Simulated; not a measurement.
**AlCo₃: geometry relaxation (part 1 of 2)**

System: AlCo₃ (Pm-3m, 4 atoms in the cell).
Method: DFT r2SCAN+rVV10, scalar-relativistic, plane waves, PAW, spin-polarised.

The structure derives from a Materials Project entry. It belongs to a series of runs on one base structure; here: dispersion relaxed: r2SCAN, rVV10. Figures and captions count atoms from 1; the log counts them from 0 in places.

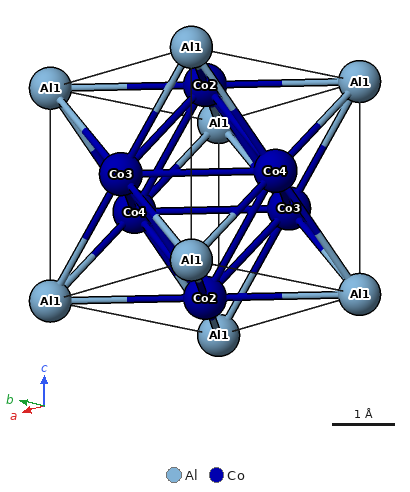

*The starting structure (ball-and-stick view of the cell of the calculation, seen at an oblique angle; atoms are numbered from 1 in the order of the input).*

Near neighbours in the crystal (not all of them lie inside the picture): Al has 12 Co at 2.53 Å; Co has 4 Al at 2.53 Å and 8 Co at 2.53 Å.

## Input
```yaml
crystal:
  lattice:
    - [3.574948, 0.0, 0.0]
    - [0.0, 3.574948, 0.0]
    - [0.0, 0.0, 3.574948]
  atoms:
    - { symbol: Al, position: [0.0, 0.0, 0.0] }
    - { symbol: Co, position: [0.5, 0.5, 0.0], spin: 1.49 }
    - { symbol: Co, position: [0.5, 0.0, 0.5], spin: 1.49 }
    - { symbol: Co, position: [0.0, 0.5, 0.5], spin: 1.49 }
basis:
  ecutwfc: 500
kpoints:
  mp_grid: { grid: [12, 12, 12] }
hamiltonian:
  xc: r2scan
  dispersion: rvv10
scf:
  occupations: { method: gaussian, width: 0.1 }
output:
  forces: true
  stress: true
  eigenvalues: true
  populations: true
magnetization:
  spin_polarized: true
relax:
  adjacent_minimum: "off"
  f_tol: 0.01
  max_steps: 60
  cell: { stress_tol: 0.05 }
```

Machine: 1 thread of Intel Xeon @ 2.70GHz, 189 GiB of memory available, shared host.

Run as:
```bash
dft run input.yaml --threads 1 --pin off --max-ram 2560MiB --backend cpu --events-out ev --progress --plain --runs-dir out
```

## Log
```
Engine: dft, x86_64-unknown-linux-gnu
Pseudopotentials: kind: paw
Pseudopotential: Al, paw, valence charge 3, recommended cutoff 500 eV (meta_gga), Al.paw
Pseudopotential: Co, paw, valence charge 17, recommended cutoff 500 eV (meta_gga), Co.paw
Functional definition: r2SCAN+rVV10
  parameter k0 = 0.174
  parameter k1 = 0.065
  parameter a1 = 4.9479
  exchange = r2scan_x(k0 = k0, k1 = k1, a1 = a1)
  correlation = r2scan_c + rvv10(11.95, 0.0093)
Crystal: 4 atoms, lattice volume = 45.689 Å³
Basis set: ecut = 500 eV, 1189 PW (Γ), exchange–correlation on 120×120×120 points (64 copies of the dense FFT grid, shifted against one another)
Bands: 36, of which v1, the nominal top of the filled ones, is band 27 counted from 1 (26 counted from 0)
Symmetry: 48 space group operations
Space group: Pm-3m (ITA 221), of the structure as read, at distance tolerance 3.6e-5 Å
Magnetic group: BNS 221.92 (UNI 1594), of the structure as read, at distance tolerance 3.6e-5 Å
k-points: 84 of 1728
Non-local potential: Al, projectors of the file, l = 0: 2, l = 1: 2, l = 2: 1
Non-local potential: Co, projectors of the file, l = 0: 3, l = 1: 2, l = 2: 3, l = 3: 1
PAW form: soft (Blöchl's): semilocal exchange-correlation on the pseudo side does not see the compensation charge
rVV10 density: all electrons in the spheres
PAW frozen core: Al, regenerated for the run's functional (the file was generated under x = pbe(κ = 0.804, μ = 0.2195149727645171), c = pbe(β = 0.06672455060314922))
PAW frozen core: Co, regenerated for the run's functional (the file was generated under x = pbe(κ = 0.804, μ = 0.2195149727645171), c = pbe(β = 0.06672455060314922))
PAW one-centre angular grid: Al, 302 points (default); XC on 160 Gauss nodes
PAW one-centre angular grid: Co, 590 points (default); XC on 160 Gauss nodes
Initial density: superposition of atomic densities (chi_scale 0.1, normalization cell)
Starting moments: Σ|m| = 4.47 μB on 3 of 4 sites
Initial wavefunctions: pseudopotential atomic-orbital guess
Functional: x = r2scan, c = r2scan + rvv10(b = 11.95, C = 0.0093); τ floored in thin density (d = 2e-4 eV/Å³)
SCF iter   1: F=—  HF=-15930.381731 eV  |F-HF|=—  |Δ(HF+E_count)|=         —  Δρ=7.97e-2 (↑2.33e-2 ↓7.97e-2)  dr2=2.74e0  dr2_τ=2.93e-2  dr2_m=3.91e-1  M=4.339 μB ∫|m|=4.754 μB  β_m=1.00  ethr=3.10e-3  ⟨swp⟩=5.9  Hψ=22271  notcnv=0  defer=27
Mixer restart at iter 1: flushing history
preconditioner: auto → Kerker (q_TF=auto, 2.805 Å⁻¹)  [metal: Δε(μ)=0.002 eV  Ē_g=7.896 eV  σ=0.100 eV  W_gap=0.01  n_scr=18 (ndim 8)  ℏωp=30.1 eV  f_vac=0.000  D(μ)=6.22/eV (n_scr^D=80)]
spin=Collinear: Kerker preconditioning applied to the charge; magnetization (m = ρ↑ − ρ↓) channel mixes plain (no charge-response kernel on spin).
SCF iter   2: F=—  HF=-15929.757824 eV  |F-HF|=—  |Δ(HF+E_count)|=   6.24e-1  Δρ=1.75e-2 (↑1.26e-2 ↓1.75e-2)  dr2=2.36e-1  dr2_τ=1.98e-2  dr2_m=4.69e-2  M=4.323 μB ∫|m|=5.011 μB  β_m=1.00  ethr=3.10e-3  ⟨swp⟩=2.5  Hψ=10703  notcnv=0  defer=406  κ⁻¹=1.0e0(r=1)
SCF iter   3: F=—  HF=-15931.290514 eV  |F-HF|=—  |Δ(HF+E_count)|=         —  Δρ=8.96e-2 (↑5.28e-2 ↓8.96e-2)  dr2=6.13e-1  dr2_τ=2.13e-2  dr2_m=2.01e0  M=5.867 μB ∫|m|=6.573 μB  β_m=1.00  ethr=4.38e-4  ⟨swp⟩=2.4  Hψ=8390  notcnv=0  defer=407
Mixer restart at iter 3: flushing history
SCF iter   4: F=—  HF=-15932.157006 eV  |F-HF|=—  |Δ(HF+E_count)|=   8.66e-1  Δρ=8.98e-2 (↑3.01e-2 ↓8.98e-2)  dr2=3.87e0  dr2_τ=1.45e-2  dr2_m=4.39e-1  M=4.931 μB ∫|m|=5.805 μB  β_m=1.00  ethr=9.26e-5  ⟨swp⟩=2.7  Hψ=13460  notcnv=0  defer=407
SCF iter   5: F=—  HF=-15932.050053 eV  |F-HF|=—  |Δ(HF+E_count)|=   1.07e-1  Δρ=2.91e-2 (↑1.30e-2 ↓2.91e-2)  dr2=7.48e-1  dr2_τ=2.88e-2  dr2_m=3.25e-2  M=4.752 μB ∫|m|=5.641 μB  β_m=1.00  ethr=9.26e-5  ⟨swp⟩=3.2  Hψ=15306  notcnv=0  defer=441  κ⁻¹=1.0e0(r=1)
SCF iter   6: F=—  HF=-15932.168593 eV  |F-HF|=—  |Δ(HF+E_count)|=   1.19e-1  Δρ=1.01e-2 (↑6.81e-3 ↓1.01e-2)  dr2=2.00e-1  dr2_τ=7.20e-4  dr2_m=3.48e-3  M=4.584 μB ∫|m|=5.490 μB  β_m=1.00  ethr=9.26e-5  ⟨swp⟩=2.1  Hψ=12153  notcnv=0  defer=441  κ⁻¹=2.8e-2(r=2)
SCF iter   7: F=—  HF=-15933.851819 eV  |F-HF|=—  |Δ(HF+E_count)|=         —  Δρ=5.52e-2 (↑7.05e-3 ↓5.52e-2)  dr2=2.40e-1  dr2_τ=1.46e-2  dr2_m=3.39e-1  M=4.521 μB ∫|m|=5.261 μB  β_m=1.00  ethr=9.26e-5  ⟨swp⟩=1.9  Hψ=8971  notcnv=0  defer=424
Mixer restart at iter 7: flushing history
SCF iter   8: F=—  HF=-15932.522262 eV  |F-HF|=—  |Δ(HF+E_count)|=    1.33e0  Δρ=1.10e-2 (↑3.31e-3 ↓1.10e-2)  dr2=7.24e-2  dr2_τ=3.07e-4  dr2_m=8.72e-3  M=4.502 μB ∫|m|=5.156 μB  β_m=1.00  ethr=9.26e-5  ⟨swp⟩=2.2  Hψ=12193  notcnv=0  defer=424
SCF iter   9: F=—  HF=-15932.524543 eV  |F-HF|=—  |Δ(HF+E_count)|=   2.28e-3  Δρ=4.30e-3 (↑3.32e-3 ↓4.30e-3)  dr2=1.95e-2  dr2_τ=2.62e-4  dr2_m=1.30e-3  M=4.503 μB ∫|m|=5.118 μB  β_m=1.00  ethr=9.26e-5  ⟨swp⟩=2.2  Hψ=10845  notcnv=0  defer=428  κ⁻¹=1.0e0(r=1)
SCF iter  10: F=—  HF=-15932.527434 eV  |F-HF|=—  |Δ(HF+E_count)|=   2.89e-3  Δρ=2.73e-3 (↑2.67e-3 ↓2.73e-3)  dr2=8.46e-3  dr2_τ=1.71e-4  dr2_m=5.73e-5  M=4.508 μB ∫|m|=5.095 μB  β_m=1.00  ethr=3.61e-5  ⟨swp⟩=2.0  Hψ=7908  notcnv=0  defer=428  κ⁻¹=3.5e-2(r=2)
SCF iter  11: F=—  HF=-15932.530777 eV  |F-HF|=—  |Δ(HF+E_count)|=   3.34e-3  Δρ=1.66e-3 (↑1.43e-3 ↓1.66e-3)  dr2=2.62e-3  dr2_τ=3.54e-5  dr2_m=1.12e-5  M=4.517 μB ∫|m|=5.082 μB  β_m=1.00  ethr=1.57e-5  ⟨swp⟩=2.1  Hψ=9588  notcnv=0  defer=428  κ⁻¹=1.7e-2(r=3)
SCF iter  12: F=—  HF=-15932.532479 eV  |F-HF|=—  |Δ(HF+E_count)|=   1.70e-3  Δρ=8.48e-4 (↑7.08e-4 ↓8.48e-4)  dr2=5.69e-4  dr2_τ=7.34e-6  dr2_m=9.21e-6  M=4.527 μB ∫|m|=5.080 μB  β_m=1.00  ethr=4.85e-6  ⟨swp⟩=2.5  Hψ=11077  notcnv=0  defer=428  κ⁻¹=6.1e-4(r=4)
SCF iter  13: F=—  HF=-15932.532663 eV  |F-HF|=—  |Δ(HF+E_count)|=   1.85e-4  Δρ=4.42e-4 (↑2.50e-4 ↓4.42e-4)  dr2=6.44e-5  dr2_τ=1.54e-6  dr2_m=1.83e-5  M=4.535 μB ∫|m|=5.092 μB  β_m=1.00  ethr=1.05e-6  ⟨swp⟩=2.0  Hψ=8530  notcnv=0  defer=428  κ⁻¹=1.2e-4(r=5)
SCF iter  14: F=—  HF=-15932.532820 eV  |F-HF|=—  |Δ(HF+E_count)|=   1.57e-4  Δρ=2.92e-4 (↑2.67e-4 ↓2.92e-4)  dr2=5.47e-5  dr2_τ=1.61e-6  dr2_m=5.16e-7  M=4.540 μB ∫|m|=5.091 μB  β_m=1.00  ethr=1.19e-7  ⟨swp⟩=2.0  Hψ=10652  notcnv=0  defer=428  κ⁻¹=6.8e-5(r=6)
SCF iter  15: F=—  HF=-15932.532831 eV  |F-HF|=—  |Δ(HF+E_count)|=   1.15e-5  Δρ=2.34e-4 (↑2.34e-4 ↓2.21e-4)  dr2=3.98e-5  dr2_τ=7.32e-7  dr2_m=1.08e-7  M=4.540 μB ∫|m|=5.090 μB  β_m=1.00  ethr=1.01e-7  ⟨swp⟩=1.0  Hψ=6056  notcnv=0  defer=428  κ⁻¹=1.2e-5(r=7)
SCF iter  16: F=—  HF=-15932.532837 eV  |F-HF|=—  |Δ(HF+E_count)|=   5.21e-6  Δρ=9.86e-5 (↑9.86e-5 ↓7.47e-5)  dr2=7.07e-6  dr2_τ=7.61e-8  dr2_m=1.18e-7  M=4.540 μB ∫|m|=5.089 μB  β_m=1.00  ethr=7.36e-8  ⟨swp⟩=1.8  Hψ=8010  notcnv=0  defer=428  κ⁻¹=3.9e-6(r=8)
SCF iter  17: F=—  HF=-15932.532834 eV  |F-HF|=—  |Δ(HF+E_count)|=   3.03e-6  Δρ=4.35e-5 (↑3.04e-5 ↓4.35e-5)  dr2=8.42e-7  dr2_τ=2.68e-8  dr2_m=3.74e-8  M=4.540 μB ∫|m|=5.089 μB  β_m=1.00  ethr=1.31e-8  ⟨swp⟩=2.0  Hψ=10292  notcnv=0  defer=428  κ⁻¹=5.8e-6(r=8)
SCF iter  18: F=—  HF=-15932.532834 eV  |F-HF|=—  |Δ(HF+E_count)|=   8.26e-7  Δρ=3.26e-5 (↑3.26e-5 ↓1.42e-5)  dr2=3.11e-7  dr2_τ=2.23e-8  dr2_m=6.72e-8  M=4.541 μB ∫|m|=5.090 μB  β_m=1.00  ethr=1.56e-9  ⟨swp⟩=2.0  Hψ=8592  notcnv=0  defer=428  κ⁻¹=1.2e-5(r=8)
SCF iter  19: F=—  HF=-15932.532835 eV  |F-HF|=—  |Δ(HF+E_count)|=   7.00e-7  Δρ=2.38e-5 (↑2.38e-5 ↓2.21e-5)  dr2=4.90e-7  dr2_τ=7.28e-9  dr2_m=2.24e-9  M=4.541 μB ∫|m|=5.090 μB  β_m=1.00  ethr=5.75e-10  ⟨swp⟩=2.0  Hψ=10609  notcnv=0  defer=428  κ⁻¹=6.1e-6(r=8)
SCF iter  20: F=—  HF=-15932.532835 eV  |F-HF|=—  |Δ(HF+E_count)|=   9.22e-8  Δρ=1.48e-5 (↑6.54e-6 ↓1.48e-5)  dr2=1.09e-7  dr2_τ=9.41e-10  dr2_m=1.02e-8  M=4.541 μB ∫|m|=5.090 μB  β_m=1.00  ethr=5.75e-10  ⟨swp⟩=1.6  Hψ=7398  notcnv=0  defer=428  κ⁻¹=2.1e-5(r=8)
SCF iter  21: F=-15932.532835 eV  HF=-15932.532835 eV  |F-HF|=5.56e-9  |Δ(HF+E_count)|=   9.19e-9  Δρ=4.77e-6 (↑3.36e-6 ↓4.77e-6)  dr2=1.40e-8  dr2_τ=2.54e-10  dr2_m=6.28e-10  M=4.541 μB ∫|m|=5.090 μB  ethr=1.85e-10  ⟨swp⟩=7.8  Hψ=25638  notcnv=0
SCF 1 converged in 21 iterations: F = -15932.532835 eV  dr2 = 1.40e-8
  greatest PAW one-centre occupation: 1.004 electrons in one spin orbital (limit 2), on the Co atom at site 1 (counted from 0), in its partial waves of l = 1
relax step   1: F+E_penalty+E_count = -15932.53283498 eV  Δ(F+E_penalty+E_count) = +0.000e0 eV  max|allowed force component| = 1.295e-28 eV/Å  Δτ_max = 0.0000 Å  P = -0.111 GPa  Ω = 45.689 Å³  (21 SCF iters, dr2 threshold 1.00e-7 eV, accepted)
Crystal: 4 atoms, lattice volume = 45.673 Å³
rVV10 density: all electrons in the spheres
Initial density: handed on by an earlier stage of this run
Starting moments: Σ|m| = 4.47 μB on 3 of 4 sites; this step starts from the density that it was given
Initial wavefunctions: those handed on with the density
iter 1 solved again at ethr=7.23e-9 eV; its pass at ethr=3.10e-3 eV (dr2=3.90e-6 eV) is discarded
SCF iter   1: F=—  HF=-15932.532846 eV  |F-HF|=—  |Δ(HF+E_count)|=         —  Δρ=1.09e-4 (↑1.09e-4 ↓4.19e-5)  dr2=5.21e-6  dr2_τ=2.81e-6  dr2_m=7.92e-7  M=4.540 μB ∫|m|=5.089 μB  β_m=1.00  ethr=7.23e-9  ⟨swp⟩=2.0  Hψ=25956  notcnv=0
preconditioner: auto → none  [metal: Δε(μ)=0.012 eV  Ē_g=8.364 eV  σ=0.100 eV  W_gap=0.07  n_scr=6 (ndim 8)  ℏωp=30.1 eV  f_vac=0.000  D(μ)=2.38/eV (n_scr^D=26)]
SCF iter   2: F=—  HF=-15932.532852 eV  |F-HF|=—  |Δ(HF+E_count)|=   5.26e-6  Δρ=3.30e-5 (↑3.30e-5 ↓1.32e-5)  dr2=2.97e-7  dr2_τ=2.52e-8  dr2_m=5.68e-8  M=4.540 μB ∫|m|=5.089 μB  β_m=1.00  ethr=7.23e-9  ⟨swp⟩=2.0  Hψ=10613  notcnv=0  κ⁻¹=1.0e0(r=1)
SCF iter   3: F=—  HF=-15932.532852 eV  |F-HF|=—  |Δ(HF+E_count)|=   5.97e-7  Δρ=1.22e-5 (↑7.94e-6 ↓1.22e-5)  dr2=4.23e-8  dr2_τ=2.32e-9  dr2_m=6.11e-9  M=4.540 μB ∫|m|=5.089 μB  β_m=1.00  ethr=5.49e-10  ⟨swp⟩=2.2  Hψ=9669  notcnv=0  κ⁻¹=4.8e-3(r=2)
SCF iter   4: F=—  HF=-15932.532853 eV  |F-HF|=—  |Δ(HF+E_count)|=   3.74e-7  Δρ=9.50e-6 (↑4.84e-6 ↓9.50e-6)  dr2=2.07e-8  dr2_τ=1.00e-9  dr2_m=7.60e-9  M=4.540 μB ∫|m|=5.089 μB  β_m=1.00  ethr=7.83e-11  ⟨swp⟩=2.1  Hψ=9178  notcnv=0  κ⁻¹=3.4e-4(r=3)
SCF iter   5: F=—  HF=-15932.532853 eV  |F-HF|=—  |Δ(HF+E_count)|=   5.13e-7  Δρ=6.73e-6 (↑2.12e-6 ↓6.73e-6)  dr2=2.26e-8  dr2_τ=9.27e-11  dr2_m=3.05e-9  M=4.540 μB ∫|m|=5.088 μB  β_m=1.00  ethr=3.83e-11  ⟨swp⟩=2.0  Hψ=10572  notcnv=0  κ⁻¹=4.6e-5(r=4)
SCF iter   6: F=—  HF=-15932.532853 eV  |F-HF|=—  |Δ(HF+E_count)|=   4.55e-8  Δρ=7.16e-6 (↑2.23e-6 ↓7.16e-6)  dr2=2.53e-8  dr2_τ=1.08e-10  dr2_m=3.43e-9  M=4.540 μB ∫|m|=5.088 μB  β_m=1.00  ethr=3.83e-11  ⟨swp⟩=1.0  Hψ=6048  notcnv=0  κ⁻¹=4.6e-6(r=5)
SCF iter   7: F=—  HF=-15932.532853 eV  |F-HF|=—  |Δ(HF+E_count)|=   3.51e-7  Δρ=2.25e-6 (↑1.06e-6 ↓2.25e-6)  dr2=1.98e-9  dr2_τ=1.84e-11  dr2_m=4.19e-10  M=4.539 μB ∫|m|=5.088 μB  β_m=1.00  ethr=3.83e-11  ⟨swp⟩=2.1  Hψ=10657  notcnv=0  κ⁻¹=7.5e-8(r=6)
SCF iter   8: F=-15932.532854 eV  HF=-15932.532854 eV  |F-HF|=1.25e-9  |Δ(HF+E_count)|=   4.26e-8  Δρ=1.81e-6 (↑1.34e-6 ↓1.81e-6)  dr2=2.94e-9  dr2_τ=8.56e-12  dr2_m=3.17e-11  M=4.539 μB ∫|m|=5.088 μB  ethr=3.66e-12  ⟨swp⟩=1.9  Hψ=19944  notcnv=0
SCF 2 converged in 8 iterations: F = -15932.532854 eV  dr2 = 2.94e-9
relax step   2: F+E_penalty+E_count = -15932.53285350 eV  Δ(F+E_penalty+E_count) = -1.853e-5 eV  max|allowed force component| = 4.194e-29 eV/Å  Δτ_max = 0.0000 Å  P = -0.057 GPa  Ω = 45.673 Å³  energy of the carried Pulay correction = +1.034e-5 eV  (8 SCF iters, dr2 threshold 3.10e-8 eV, accepted)
Crystal: 4 atoms, lattice volume = 45.657 Å³
rVV10 density: all electrons in the spheres
iter 1 solved again at ethr=7.16e-9 eV; its pass at ethr=3.10e-3 eV (dr2=3.87e-6 eV) is discarded
SCF iter   1: F=—  HF=-15932.532859 eV  |F-HF|=—  |Δ(HF+E_count)|=         —  Δρ=1.13e-4 (↑1.13e-4 ↓4.14e-5)  dr2=5.31e-6  dr2_τ=3.12e-6  dr2_m=8.98e-7  M=4.538 μB ∫|m|=5.087 μB  β_m=1.00  ethr=7.16e-9  ⟨swp⟩=2.0  Hψ=25958  notcnv=0
preconditioner: auto → none  [metal: Δε(μ)=0.004 eV  Ē_g=8.361 eV  σ=0.100 eV  W_gap=0.02  n_scr=6 (ndim 8)  ℏωp=30.1 eV  f_vac=0.000  D(μ)=2.39/eV (n_scr^D=26)]
SCF iter   2: F=—  HF=-15932.532865 eV  |F-HF|=—  |Δ(HF+E_count)|=   6.02e-6  Δρ=3.57e-5 (↑3.57e-5 ↓1.53e-5)  dr2=3.82e-7  dr2_τ=2.41e-8  dr2_m=5.81e-8  M=4.538 μB ∫|m|=5.087 μB  β_m=1.00  ethr=7.16e-9  ⟨swp⟩=2.0  Hψ=10615  notcnv=0  κ⁻¹=1.0e0(r=1)
SCF iter   3: F=—  HF=-15932.532866 eV  |F-HF|=—  |Δ(HF+E_count)|=   6.11e-7  Δρ=1.34e-5 (↑8.63e-6 ↓1.34e-5)  dr2=5.43e-8  dr2_τ=2.85e-9  dr2_m=5.92e-9  M=4.538 μB ∫|m|=5.087 μB  β_m=1.00  ethr=7.07e-10  ⟨swp⟩=2.2  Hψ=8983  notcnv=0  κ⁻¹=4.5e-3(r=2)
SCF iter   4: F=—  HF=-15932.532866 eV  |F-HF|=—  |Δ(HF+E_count)|=   4.25e-7  Δρ=9.88e-6 (↑4.84e-6 ↓9.88e-6)  dr2=2.28e-8  dr2_τ=1.00e-9  dr2_m=7.26e-9  M=4.538 μB ∫|m|=5.087 μB  β_m=1.00  ethr=1.01e-10  ⟨swp⟩=2.2  Hψ=9511  notcnv=0  κ⁻¹=4.6e-4(r=3)
SCF iter   5: F=—  HF=-15932.532867 eV  |F-HF|=—  |Δ(HF+E_count)|=   5.11e-7  Δρ=6.84e-6 (↑2.26e-6 ↓6.84e-6)  dr2=2.25e-8  dr2_τ=9.65e-11  dr2_m=3.07e-9  M=4.538 μB ∫|m|=5.086 μB  β_m=1.00  ethr=4.22e-11  ⟨swp⟩=2.0  Hψ=10441  notcnv=0  κ⁻¹=6.6e-5(r=4)
SCF iter   6: F=—  HF=-15932.532867 eV  |F-HF|=—  |Δ(HF+E_count)|=   4.99e-8  Δρ=7.31e-6 (↑2.38e-6 ↓7.31e-6)  dr2=2.50e-8  dr2_τ=1.17e-10  dr2_m=3.50e-9  M=4.538 μB ∫|m|=5.086 μB  β_m=1.00  ethr=4.17e-11  ⟨swp⟩=1.0  Hψ=6048  notcnv=0  κ⁻¹=3.9e-6(r=5)
SCF iter   7: F=—  HF=-15932.532867 eV  |F-HF|=—  |Δ(HF+E_count)|=   3.52e-7  Δρ=2.09e-6 (↑1.18e-6 ↓2.09e-6)  dr2=1.60e-9  dr2_τ=3.19e-11  dr2_m=3.88e-10  M=4.537 μB ∫|m|=5.086 μB  β_m=1.00  ethr=4.17e-11  ⟨swp⟩=2.1  Hψ=10656  notcnv=0  κ⁻¹=6.9e-8(r=6)
SCF iter   8: F=—  HF=-15932.532867 eV  |F-HF|=—  |Δ(HF+E_count)|=   3.38e-8  Δρ=9.43e-7 (↑9.43e-7 ↓7.79e-7)  dr2=9.40e-10  dr2_τ=1.73e-11  dr2_m=5.96e-12  M=4.537 μB ∫|m|=5.086 μB  β_m=1.00  ethr=2.96e-12  ⟨swp⟩=2.9  Hψ=12127  notcnv=0  κ⁻¹=4.4e-8(r=7)
SCF iter   9: F=-15932.532867 eV  HF=-15932.532867 eV  |F-HF|=5.13e-10  |Δ(HF+E_count)|=  9.19e-10  Δρ=1.21e-6 (↑7.99e-7 ↓1.21e-6)  dr2=1.17e-9  dr2_τ=3.18e-12  dr2_m=2.28e-11  M=4.537 μB ∫|m|=5.086 μB  ethr=1.74e-12  ⟨swp⟩=1.9  Hψ=16629  notcnv=0
SCF 3 converged in 9 iterations: F = -15932.532867 eV  dr2 = 1.17e-9
```

Cost: the r2SCAN+rVV10 cell relaxation behind this (4 atoms in its input) took 3 min of wall time on one thread of Intel Xeon at 2.7 GHz. The machine was shared, and the program was a development build.
